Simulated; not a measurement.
**Single-point calculation of CH2ClSi**

The run: single-point calculation of CH2ClSi, multiplicity 2. Method and program: UKS wB97M-V/def2-TZVPP.

The geometry comes from this level: PBE0-D4/def2-TZVP.

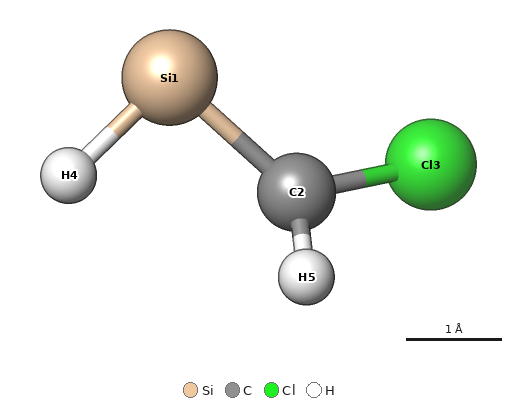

*The structure as given in the input (ball-and-stick view, seen at a tilt; atoms are numbered from 1 in the order of the input).*

Bond lengths as drawn: C–Cl 1.70 Å, C–H 1.09 Å, C–Si 1.81 Å and H–Si 1.52 Å.

Input file:
```yaml
crystal:
  periodic: [false, false, false]
  atoms:
    - {symbol: Si, position_ang: [-0.436533, 0.972349, -0.882692]}
    - {symbol: C, position_ang: [0.356967, -0.198363, 0.253942]}
    - {symbol: Cl, position_ang: [2.033855, -0.487056, 0.313103]}
    - {symbol: H, position_ang: [-1.809086, 0.324933, -0.811675]}
    - {symbol: H, position_ang: [-0.145202, -0.611861, 1.127322]}
basis:
  gaussian: {orbitals: def2-TZVPP}
magnetization: {spin_polarized: true, initial_magnetization: 1}
hamiltonian: {xc: {name: wB97M-V}}
```

Command:
```bash
dft run in.yaml --threads 2 --pin off --events-out ev --progress --plain --max-ram 4352MiB
```

Log:
```
Functional definition: wB97M-V
  name "wB97M-V"
  cite "Mardirossian & Head-Gordon, J. Chem. Phys. 144, 214110 (2016) doi:10.1063/1.4952647"
  cite "Becke, J. Chem. Phys. 107, 8554 (1997) doi:10.1063/1.475007"
  cite "Vydrov & Van Voorhis, J. Chem. Phys. 133, 244103 (2010) doi:10.1063/1.3521275"
  # Of w^i u^j: cxij and so on, Table III.
  parameter omega = 0.3/bohr
  parameter cx = 0.15
  parameter cx01 = 1.007
  parameter cx10 = 0.259
  parameter css00 = 0.443
  parameter css04 = -1.437
  parameter css10 = -4.535
  parameter css20 = -3.390
  parameter css43 = 4.278
  parameter cos00 = 1.000
  parameter cos10 = 1.358
  parameter cos20 = 2.924
  parameter cos21 = -8.812
  parameter cos60 = -1.390
  parameter cos61 = 9.142
  parameter b = 6.0
  parameter c = 0.01
  gx(w, u) = 1 - cx + cx01*u + cx10*w
  gss(w, u) = css00 + css04*u^4 + css10*w + css20*w^2 + css43*w^4*u^3
  gos(w, u) = cos00 + cos10*w + (cos20 + cos21*u)*w^2 + (cos60 + cos61*u)*w^6
  exchange = spin_sum(e_x_unif_sr(omega)*gx(b97_w, b97_u_x)) + cx*exact_x_sr(omega) + exact_x_lr(omega)
  correlation = spin_sum(e_c_pw_mod_same_spin*gss(b97_w, b97_u_same))
      + integral(e_c_pw_mod_opposite_spin*gos(b97_w_opposite, b97_u_opposite)) + vv10(b, c)
899 factors; their error is unknown
174 factors; integrals over basis functions are off by at most 2.9e-5 eV
mean field evaluation 1: about -21463.8227 eV, gradient 2.0e1 eV
mean field evaluation 2: about -21463.6445 eV, gradient 2.1e1 eV
mean field evaluation 4: about -21465.9814 eV, gradient 1.0e0 eV
mean field evaluation 8: about -21466.0656 eV, gradient 1.5e-1 eV
mean field evaluation 16: about -21466.0911 eV, gradient 5.0e-3 eV
mean field -21466.09109871 eV, -788.8642976384 hartree, gradient 5.5e-5 eV, S^2 0.783241; 2 other end points of the search recorded, 0 dependent functions left out
reference -21466.09113749 eV, -788.8642990634 hartree; 20, 19 occupied and 123, 124 virtual orbitals, 899 factors
Total energy: -21466.09113749 eV, -788.8642990634 hartree
```

Results in brief:

```tsv
quantity	value
outcome	converged
total energy	−21466.0911 eV
⟨S²⟩	0.783
SCF solution under orbital rotations	stable
hardware	2 threads of Arm Neoverse V1, 95 GiB of memory available, shared host
wall time	14 s (CPU time 26 s)
peak memory	0.47 GiB
```
